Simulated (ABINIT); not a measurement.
# A GW chain in ABINIT: BP (P6_3mc), part 3 of 3

How does a plane-wave GW calculation on BP (P6_3mc) run from the first input to the gap?

ABINIT 10.8.3; LDA and many-body steps on it, plane waves. Known limits of the many-body steps: not at the basis limit; coarse k mesh.

So far. Step 3 (Bands along the symmetry lines): The gap is 0.925 eV, as in the run before at this level. Step 4 (Empty states on the mesh, 3×3×2 mesh, 55 bands): On this mesh the gap is 0.925 eV.

**5. Screening, 3×3×2 mesh, 51 bands, screening to 106.1 eV**

The RPA dielectric matrix is built and inverted for each q.

This step: RPA screening on LDA, plane waves, norm-conserving pseudopotentials.

The input, run.abi:

```
acell 3*1.0 Angstrom
rprim 
  3.188315636131 0.000000000018 0.000000000000
  -1.594157818081 2.761162336164 0.000000000000
  0.000000000000 0.000000000000 5.290073530000
ntypat 2
znucl 5 15
natom 4
typat 1 1 2 2
xred 
  0.666666666667 0.333333333333 0.500407340000
  0.333333333333 0.666666666667 0.000407340000
  0.666666666667 0.333333333333 0.874592660000
  0.333333333333 0.666666666667 0.374592660000
pp_dirpath "pseudos"
pseudos "B.upf, P.upf"
ecut 34
ngkpt 3 3 2
nshiftk 1
shiftk 0 0 0
kptopt 1
chksymbreak 0
istwfk *1
occopt 1
irdwfk 1
optdriver 3
nband 51
ecuteps 3.9
inclvkb 2
awtr 1
symchi 1
indata_prefix "in"
outdata_prefix "out"
tmpdata_prefix "tmp"
```

Started as:

```sh
$ OMP_NUM_THREADS=1 mpirun -n 4 abinit run.abi > log
```

Numbers of over 12 decimals in the logs are rounded to 6 here.

Output:

```text
.Version 10.8.3 of ABINIT. v10.8.2 released Aug 2026.

 Symmetries : space group P6_3 m c (#186); Bravais hP (primitive hexag.)
[... echo of the input left out ...]
== DATASET  1 ==================================================================
-   mpi_nproc: 4, omp_nthreads: 1 (-1 if OMP is not activated)

--- !DatasetInfo
iteration_state: {dtset: 1, }
dimensions: {natom: 4, nkpt: 6, mband: 51, nsppol: 1, nspinor: 1, nspden: 1, mpw: 2994, }
cutoff_energies: {ecut:  34.0, pawecutdg:  -1.0, }
electrons: {nelect:   1.60000000E+01, charge:   0.00000000E+00, occopt:   1.00000000E+00, tsmear:   1.00000000E-02, }

 SCREENING: Calculation of the susceptibility and dielectric matrices

 Based on a program developped by R.W. Godby, V. Olevano, G. Onida, and L. Reining.
 Incorporated in ABINIT by V. Olevano, G.-M. Rignanese, and M. Torrent.
.Using double precision arithmetic ; gwpc =  8

[... cell and pseudopotentials left out ...]
--------------------------------------------------------------------------------

 ==== K-mesh for the wavefunctions ====
 Number of points in the irreducible wedge :     6
[... list of points left out ...]
 Together with 12 symmetry operations and time-reversal symmetry
 yields    18 points in the full Brillouin Zone.

 ==== Q-mesh for the screening function ====
 Number of points in the irreducible wedge :     6
[... list of points left out ...]
 Together with 12 symmetry operations and time-reversal symmetry
 yields    18 points in the full Brillouin Zone.

 setmesh: FFT mesh size selected  =    20x   20x   36
          total number of points  =        14400

 vcoul_init : cutoff-mode = AUXILIARY_FUNCTION
 q-points for optical limit:   1
     1)      0.000010    0.000020    0.000030

- screening: taking advantage of time-reversal symmetry
- Maximum band index for partially occupied states nbvw = 8
- Remaining bands to be divided among processors   nbcw = 43
- Number of bands treated by each node ~10

 Number of electrons calculated from density =   16.0000; Expected =   16.0000
 average of density, n =  0.050911
 r_s =    1.6738
 omega_plasma =   21.7651 [eV]

 calculating chi0 at frequencies [eV] :
  1    0.000000E+00    0.000000E+00
  2    0.000000E+00    2.176506E+01

--------------------------------------------------------------------------------
  q-point number  1        q = ( 0.000000, 0.000000, 0.000000) [r.l.u.]
--------------------------------------------------------------------------------
[... chi0 elements left out ...]
 For q-point:  0.000010 0.000020 0.000030
  dielectric constant =  12.9267
  dielectric constant without local fields =  14.2847

  Average fulfillment of the sum rule on Im[epsilon] for q-point    1 :     65.94  [%]
[... wings left out ...]
  q-point number  2        q = ( 0.333333, 0.000000, 0.000000) [r.l.u.]
--------------------------------------------------------------------------------
[... chi0 elements left out ...]
  Average fulfillment of the sum rule on Im[epsilon] for q-point    2 :     74.13  [%]

 [... 4 further q-points ...]
```

Wall time 3.3 s (4 MPI ranks of Arm Neoverse V2, shared host); peak memory 0.38 GiB.

This step gave:

```
ε∞ with local fields, on this mesh, along the program's q direction : 12.93
the same without local fields                                       : 14.28
plasma frequency                                                    : 21.77 eV
plane waves in the screening matrix                                 : 123
```

Local fields lower ε∞ by 10 %. On a Γ-centred mesh this coarse the value itself is usually too large, while a short band sum pulls it down.

**6. Self-energy, 3×3×2 mesh, 51 bands, screening to 106.1 eV**

The self-energy is evaluated for the states that the input lists, and the levels follow from it, in one-shot runs by the linearised quasiparticle equation.

This step: G0W0 on LDA, plane waves, norm-conserving pseudopotentials.

Changes to run.abi since step 5:

```diff
@@ -25,8 +25,17 @@
 irdwfk 1
-optdriver 3
+optdriver 4
 nband 51
+gwcalctyp 0
+ecutsigx 34
+symsigma 1
+nkptgw 2
+kptgw 
+  0.0000000000 0.0000000000 0.0000000000
+  0.3333333333 0.3333333333 0.0000000000
+bdgw 
+  7 10
+  6 11
 ecuteps 3.9
-inclvkb 2
-awtr 1
-symchi 1
+irdscr 1
+ppmodel 1
 indata_prefix "in"
```

Output:

```text
.Version 10.8.3 of ABINIT. v10.8.2 released Aug 2026.

 Symmetries : space group P6_3 m c (#186); Bravais hP (primitive hexag.)
[... echo of the input left out ...]
== DATASET  1 ==================================================================
-   mpi_nproc: 4, omp_nthreads: 1 (-1 if OMP is not activated)

--- !DatasetInfo
iteration_state: {dtset: 1, }
dimensions: {natom: 4, nkpt: 6, mband: 51, nsppol: 1, nspinor: 1, nspden: 1, mpw: 2994, }
cutoff_energies: {ecut:  34.0, pawecutdg:  -1.0, }
electrons: {nelect:   1.60000000E+01, charge:   0.00000000E+00, occopt:   1.00000000E+00, tsmear:   1.00000000E-02, }

 SIGMA: Calculation of the GW corrections

 Based on a program developped by R.W. Godby, V. Olevano, G. Onida, and L. Reining.
 Incorporated in ABINIT by V. Olevano, G.-M. Rignanese, and M. Torrent.
.Using double precision arithmetic ; gwpc =  8

[... cell and pseudopotentials left out ...]
--------------------------------------------------------------------------------

 ==== K-mesh for the wavefunctions ====
 Number of points in the irreducible wedge :     6
[... list of points left out ...]
 Together with 12 symmetry operations and time-reversal symmetry
 yields    18 points in the full Brillouin Zone.

 ==== Q-mesh for screening function ====
 Number of points in the irreducible wedge :     6
[... list of points left out ...]
 Together with 12 symmetry operations and time-reversal symmetry
 yields    18 points in the full Brillouin Zone.

 vcoul_init : cutoff-mode = AUXILIARY_FUNCTION
 q-points for optical limit:   1
     1)      0.000010    0.000020    0.000030
 setmesh: FFT mesh size selected  =    27x   27x   54
          total number of points  =        39366

 Number of electrons calculated from density =   16.0000; Expected =   16.0000
 average of density, n =  0.050911
 r_s =    1.6738
 omega_plasma =   21.7651 [eV]

 === KS Band Gaps ===
  >>>> For spin  1
   Minimum direct gap =   2.7295 [eV], located at k-point      :   0.0000  0.0000  0.0000
   Fundamental gap    =   0.9250 [eV], Top of valence bands at :   0.0000  0.0000  0.0000
                                       Bottom of conduction at :   0.3333  0.3333  0.0000
 SIGMA fundamental parameters:
 PLASMON POLE MODEL  1
 number of plane-waves for SigmaX                 2973
 number of plane-waves for SigmaC and W            123
 number of plane-waves for wavefunctions          2973
 number of bands                                    51
 number of independent spin polarizations            1
 number of spinorial components                      1
 number of k-points in IBZ                           6
 number of q-points in IBZ                           6
 number of symmetry operations                      12
 number of k-points in BZ                           18
 number of q-points in BZ                           18
 number of frequencies for dSigma/dE                 9
 frequency step for dSigma/dE [eV]                0.25
 number of omega for Sigma on real axis              0
 max omega for Sigma on real axis  [eV]           0.00
 zcut for avoiding poles [eV]                     0.10

 EPSILON^-1 parameters (SCR file):
 dimension of the eps^-1 matrix on file            123
 dimension of the eps^-1 matrix used               123
 number of plane-waves for wavefunctions          2973
 number of bands                                    51
 number of q-points in IBZ                           6
 number of frequencies                               2
 number of real frequencies                          1
 number of imag frequencies                          1

 matrix elements of self-energy operator (all in [eV])

 Perturbative Calculation

--- !SelfEnergy_ee
iteration_state: {dtset: 1, }
kpoint     : [   0.000,    0.000,    0.000, ]
spin       : 1
KS_gap     :    2.730
QP_gap     :    3.542
Delta_QP_KS:    0.812
data: !SigmaeeData |
     Band     E0 <VxcDFT>   SigX SigC(E0)      Z dSigC/dE  Sig(E)    E-E0       E
        7   7.603 -13.385 -15.355   1.999   0.797  -0.254 -13.362   0.023   7.626
        8   7.603 -13.385 -15.355   1.999   0.797  -0.254 -13.362   0.023   7.626
        9  10.332 -11.841  -6.800  -3.998   0.801  -0.248 -11.006   0.835  11.167
       10  10.332 -11.841  -6.800  -3.998   0.801  -0.248 -11.006   0.835  11.167

--- !SelfEnergy_ee
iteration_state: {dtset: 1, }
kpoint     : [   0.333,    0.333,    0.000, ]
spin       : 1
KS_gap     :    5.738
QP_gap     :    6.636
Delta_QP_KS:    0.898
data: !SigmaeeData |
     Band     E0 <VxcDFT>   SigX SigC(E0)      Z dSigC/dE  Sig(E)    E-E0       E
        6   2.580 -12.132 -15.354   3.019   0.775  -0.291 -12.289  -0.157   2.423
        7   2.580 -12.132 -15.354   3.019   0.775  -0.291 -12.289  -0.157   2.423
        8   2.790 -12.129 -15.324   2.955   0.778  -0.285 -12.316  -0.187   2.603
        9   8.528 -10.277  -5.701  -3.707   0.818  -0.222  -9.567   0.711   9.238
       10  14.875 -12.471  -5.829  -5.259   0.776  -0.288 -11.397   1.074  15.949
       11  14.875 -12.471  -5.829  -5.259   0.776  -0.288 -11.397   1.074  15.949

== END DATASET(S) ==============================================================
================================================================================

 -outvars: echo values of variables after computation  --------
           etotal      0.0000000000E+00
            nband          51
             nkpt           6
          spgroup         186
 [... the other variables as echoed above ...]

 Calculation completed.
```

The job ended after 2.6 s (4 MPI ranks; peak memory 0.1 GiB; 9.9 s of CPU time).

Numbers from this step:

```yaml
g0w0_gap_on_the_points_computed: 1.612 eV
starting_gap_on_the_mesh: 0.9249 eV
k_of_the_valence_top: 0, 0, 0
k_of_the_conduction_bottom: 0.3333, 0.3333, 0
z_at_the_valence_top: 0.797
z_at_the_conduction_bottom: 0.818
least_direct_g0w0_gap_on_the_computed_points: 3.541 eV
```

The gap on the mesh goes from 0.92 eV to 1.61 eV, a correction of +0.69 eV.

Limits: finite bands, cutoff and mesh; coarse k mesh. v1 is the top filled band, c1 the lowest empty one. The levels before and after the correction (eV, zero at the valence-band top of each column):

```
           conduction bottom  valence top
Kohn-Sham               0.92         0.00
     G0W0               1.61         0.00
```

```
                           level  energy (eV)
Kohn-Sham                Γ v2-v1        0.000
Kohn-Sham                Γ c1-c2        2.730
Kohn-Sham  (0.333 0.333 0) v3-v2       -5.023
Kohn-Sham     (0.333 0.333 0) v1       -4.813
Kohn-Sham     (0.333 0.333 0) c1        0.925
Kohn-Sham  (0.333 0.333 0) c2-c3        7.272
     G0W0                Γ v2-v1        0.000
     G0W0                Γ c1-c2        3.541
     G0W0  (0.333 0.333 0) v3-v2       -5.203
     G0W0     (0.333 0.333 0) v1       -5.023
     G0W0     (0.333 0.333 0) c1        1.612
     G0W0  (0.333 0.333 0) c2-c3        8.323
```

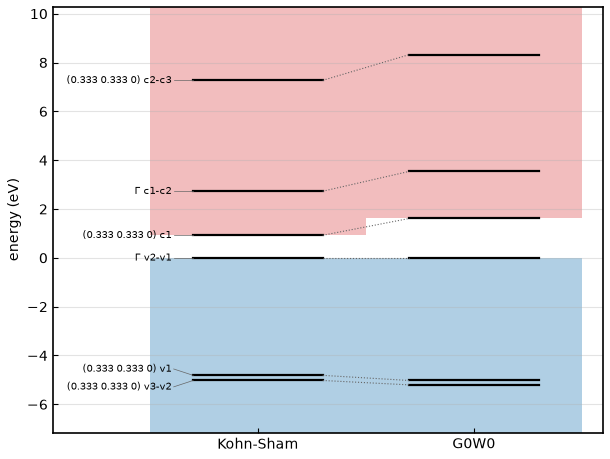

Levels before and after the correction. Shaded: valence and conduction bands.

**7. Where the time went**

Times are wall times on 4 MPI ranks of Arm Neoverse V2, shared host, good to a factor of about two.

```
                          step   time  share  memory (GiB)
                  ground state  5.7 s   21 %          0.28
bands along the symmetry lines  9.1 s   34 %          0.29
      empty states on the mesh  6.3 s   23 %          0.26
                     screening  3.3 s   12 %          0.38
                   self-energy  2.6 s   10 %           0.1
```

**8. What came out**

```json
{
  "LDA gap": "0.92 eV, indirect",
  "G0W0 gap on the mesh": "1.61 eV",
  "GW settings": "3×3×2 mesh, 51 bands, screening to 106.1 eV, Godby-Needs plasmon pole",
  "known limits": "not at the basis limit; coarse k mesh"
}
```

G0W0 moves the gap on the mesh from 0.92 eV to 1.61 eV (+0.69 eV), with Z of 0.80 and 0.82 at the edges. Local fields lower the RPA ε∞ on this mesh from 14.28 to 12.93; a Γ-centred mesh this coarse tends to raise both, most where the direct gap is narrow, while a short band sum lowers them. Only 2 of the mesh's irreducible points were corrected, so a valley elsewhere could overtake. Bands and cutoff are finite, so the gap is not at the basis limit. The miss can reach some tenths of an eV and take either sign; the mesh is an error of its own. In the G0W0 run levels were corrected at 2 k points alone, so a gap called «on the mesh» is the least over those, and an edge elsewhere would be missed. The 3×3×2 mesh is coarse for this cell, which bears on the long-range parts of exchange and screening.

[Paths, hosts, dates, memory and timing lines, banners, echoed tables and standing remarks are left out of the program output.]

[Logs are printed without paths, hosts, clocks, repeated set-up lines and the standing remarks that a program may print on its own settings, such as how far it seeks lower states.]

[Runs of the session that timed out or met a known fault of the program may be left out.]

[Hosts, paths, dates, database ids (printed as entryN), source tags and the programs' standing remarks are cut or masked in the printed files.]

[G0W0 gaps are taken among the corrected bands and points alone; a level outside them can change the order at an edge.]

[Where the unnamed code stands beside ABINIT at settings called matched, ABINIT's density can come from a denser mesh and the files from another edition; pairs whose starting gaps differed by over 0.03 eV were left out, so agreement reads better than it is.]
